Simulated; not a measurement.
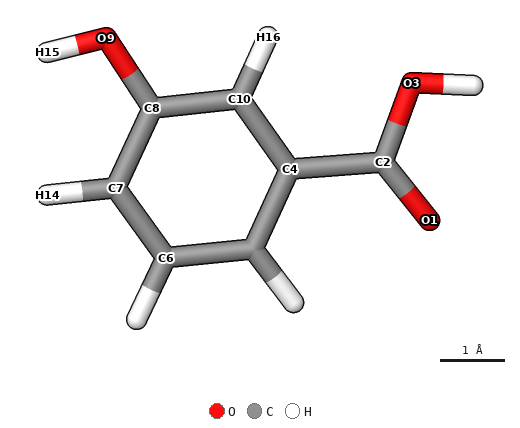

Fig. 1: The structure (stick view, seen at a tilt; atoms are numbered from 1 in the order of the input).

## Frequency calculation, with input and output: C7H6O3

The run: frequency calculation of C7H6O3, SMILES O=C(O)c1cccc(O)c1. Method and program: RKS PBE0-D4/def2-TZVP.

The geometry comes from this level: PBE0-D4/def2-TZVP. Figures and captions count atoms from 1; the log counts them from 0 in places.

## Log
```
Functional definition: PBE0
  name "PBE0"
  cite "Adamo & Barone, J. Chem. Phys. 110, 6158 (1999) doi:10.1063/1.478522"
  cite "Perdew, Burke & Ernzerhof, Phys. Rev. Lett. 77, 3865 (1996) doi:10.1103/PhysRevLett.77.3865"
  parent pbe
  parameter a = 0.25
  parameter kappa = 0.804
  parameter beta = 0.06672455060314922
  exchange = (1 - a)*pbe_x(kappa = kappa, mu = beta*pi^2/3) + a*exact_x
  correlation = pbe_c(beta = beta)
1977 factors; their error is unknown
mean field evaluation 1: about -13476.0266 eV, gradient 8.0e1 eV
mean field evaluation 2: about -13471.2974 eV, gradient 9.5e1 eV
mean field evaluation 4: about -13488.3015 eV, gradient 7.5e0 eV
mean field evaluation 8: about -13488.4036 eV, gradient 2.2e-1 eV
mean field evaluation 16: about -13488.4173 eV, gradient 1.1e-2 eV
mean field -13488.41734080 eV, -495.6901944968 hartree, gradient 2.1e-5 eV, S^2 0.000000; 0 other end points of the search recorded, 0 dependent functions left out
the calculation of the forces begins
reference -13488.41737395 eV, -495.6901957150 hartree; 36, 36 occupied and 310, 310 virtual orbitals, 1977 factors
these checks for a lower state are left out or cut short: stability, starts, cluster_reference, orbital_swaps, neighbouring_geometries, increment
1977 factors; their error is unknown
mean field -13488.41718380 eV, -495.6901887271 hartree, gradient 3.7e-6 eV, S^2 0.000000; 0 other end points of the search recorded, 0 dependent functions left out
[... from here on the field's lines of each further geometry are left out, up to the last ...]
the calculation of the forces begins
reference -13488.41734005 eV, -495.6901944693 hartree; 36, 36 occupied and 310, 310 virtual orbitals, 1977 factors
these checks for a lower state are left out or cut short: stability, starts, cluster_reference, orbital_swaps, neighbouring_geometries, increment
1977 factors; their error is unknown
mean field -13488.41728998 eV, -495.6901926292 hartree, gradient 3.7e-6 eV, S^2 0.000000; 0 other end points of the search recorded, 0 dependent functions left out
the calculation of the forces begins
reference -13488.41732313 eV, -495.6901938473 hartree; 36, 36 occupied and 310, 310 virtual orbitals, 1977 factors
Total energy: -13488.80645247 eV, -495.7044940870 hartree
Atom 0 at     2.633394    -1.623988    -0.807450 Å, force    -0.000531    -0.000955    -0.000231 eV/Å
Atom 1 at     1.619806    -1.613724    -0.158553 Å, force     0.000357     0.000423    -0.001078 eV/Å
Atom 2 at     1.267282    -2.640874     0.634018 Å, force    -0.000055    -0.000082     0.001622 eV/Å
Atom 3 at     0.642062    -0.500485    -0.139642 Å, force    -0.000803     0.000116     0.000922 eV/Å
Atom 4 at     0.909253     0.611656    -0.932731 Å, force     0.000207     0.000780     0.000199 eV/Å
Atom 5 at     0.016875     1.667001    -0.937172 Å, force     0.000355     0.000011    -0.000096 eV/Å
Atom 6 at    -1.131906     1.620721    -0.160861 Å, force    -0.000258    -0.000307     0.000292 eV/Å
Atom 7 at    -1.393427     0.507527     0.629465 Å, force     0.000747     0.000206    -0.000572 eV/Å
Atom 8 at    -2.498097     0.407348     1.407217 Å, force    -0.000986    -0.000525     0.000923 eV/Å
Atom 9 at    -0.504314    -0.558007     0.641154 Å, force     0.000240    -0.000277    -0.000885 eV/Å
Atom 10 at     1.968088    -3.300798     0.545113 Å, force     0.000409     0.000385    -0.000474 eV/Å
Atom 11 at     1.811516     0.626050    -1.529775 Å, force    -0.000091    -0.000063    -0.000060 eV/Å
Atom 12 at     0.210824     2.539662    -1.549591 Å, force    -0.000022     0.000049     0.000212 eV/Å
Atom 13 at    -1.829236     2.453530    -0.168645 Å, force     0.000048    -0.000002    -0.000072 eV/Å
Atom 14 at    -3.030095     1.202289     1.313056 Å, force     0.000409     0.000295    -0.000594 eV/Å
Atom 15 at    -0.715123    -1.420609     1.258694 Å, force    -0.000026    -0.000053    -0.000109 eV/Å
Dipole moment:    -0.457507     0.332414     0.112112 e Å
Vibrations: 57.21 153.43 188.10 236.44 348.78 375.18 399.22 434.54 510.92 534.08 548.49 612.99 649.41 696.55 747.41 779.36 823.94 905.85 925.51 951.72 972.97 1020.16 1104.53 1124.73 1181.78 1188.86 1209.92 1302.75 1335.49 1392.49 1400.04 1517.07 1535.34 1660.80 1683.65 1826.16 3174.70 3206.83 3233.67 3238.50 3798.27 3861.74 cm⁻¹, zero-point energy 3.276256 eV
```

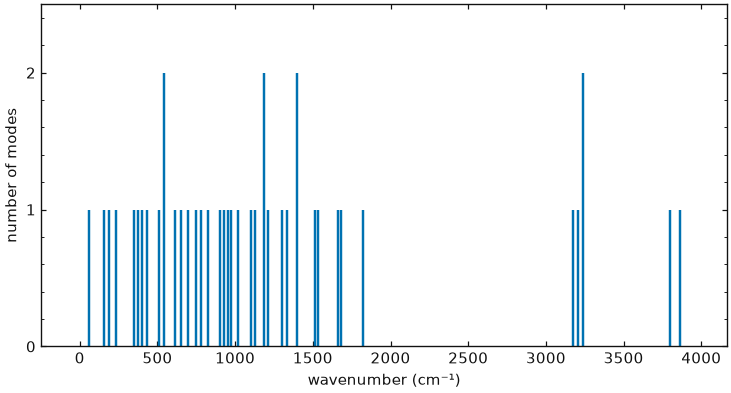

Fig. 2: Harmonic vibrational wavenumbers from the force constants; neighbouring modes closer than 17 cm⁻¹ are counted in one stick. 42 modes from 57 to 3862 cm⁻¹, none imaginary.

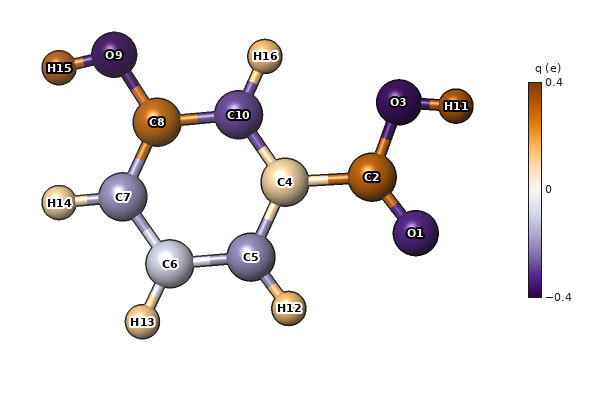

Fig. 3: Mulliken charges, as the colour of each atom (ball-and-stick view, seen on its broad side; atoms are numbered from 1 in the order of the input; Mulliken charges depend strongly on the basis). By element: O −0.38 to −0.32, C −0.29 to +0.30 and H +0.11 to +0.33 e.

The run was set up as follows.

## Input file
```yaml
crystal:
  periodic: [false, false, false]
  atoms:
    - {symbol: O, position_ang: [2.633394, -1.623988, -0.807450]}
    - {symbol: C, position_ang: [1.619806, -1.613724, -0.158553]}
    - {symbol: O, position_ang: [1.267282, -2.640874, 0.634018]}
    - {symbol: C, position_ang: [0.642062, -0.500485, -0.139642]}
    - {symbol: C, position_ang: [0.909253, 0.611656, -0.932731]}
    - {symbol: C, position_ang: [0.016875, 1.667001, -0.937172]}
    - {symbol: C, position_ang: [-1.131906, 1.620721, -0.160861]}
    - {symbol: C, position_ang: [-1.393427, 0.507527, 0.629465]}
    - {symbol: O, position_ang: [-2.498097, 0.407348, 1.407217]}
    - {symbol: C, position_ang: [-0.504314, -0.558007, 0.641154]}
    - {symbol: H, position_ang: [1.968088, -3.300798, 0.545113]}
    - {symbol: H, position_ang: [1.811516, 0.626050, -1.529775]}
    - {symbol: H, position_ang: [0.210824, 2.539662, -1.549591]}
    - {symbol: H, position_ang: [-1.829236, 2.453530, -0.168645]}
    - {symbol: H, position_ang: [-3.030095, 1.202289, 1.313056]}
    - {symbol: H, position_ang: [-0.715123, -1.420609, 1.258694]}
basis:
  gaussian: {orbitals: def2-TZVP}
hamiltonian: {xc: pbe0, dispersion: d4}
phonons: {temperatures: {t_min: 298.15, t_max: 900, t_step: 200}}
```

Launch command:
```bash
dft run in.yaml --threads 2 --pin off --events-out ev --progress --plain --max-ram 20480MiB --backend cuda --devices 0, --max-vram 18GiB
```

## Summary

| quantity | value |
| --- | --- |
| outcome | converged |
| total energy | −13488.8065 eV |
| mean-field energy | −13488.4174 eV |
| dispersion energy | −0.3891 eV |
| largest force (length of the vector) | 0.002 eV/Å |
| dipole moment | 2.77 D |
| hardware | 2 CPU threads and a GPU, shared host |
| wall time | 3 min (CPU time 3.7 min) |
| peak memory | 0.98 GiB |

Hardware used: one NVIDIA H100 GPU, with 2 threads of AMD EPYC 7R13. The machine and GPU were shared with other jobs. The program was a development build.
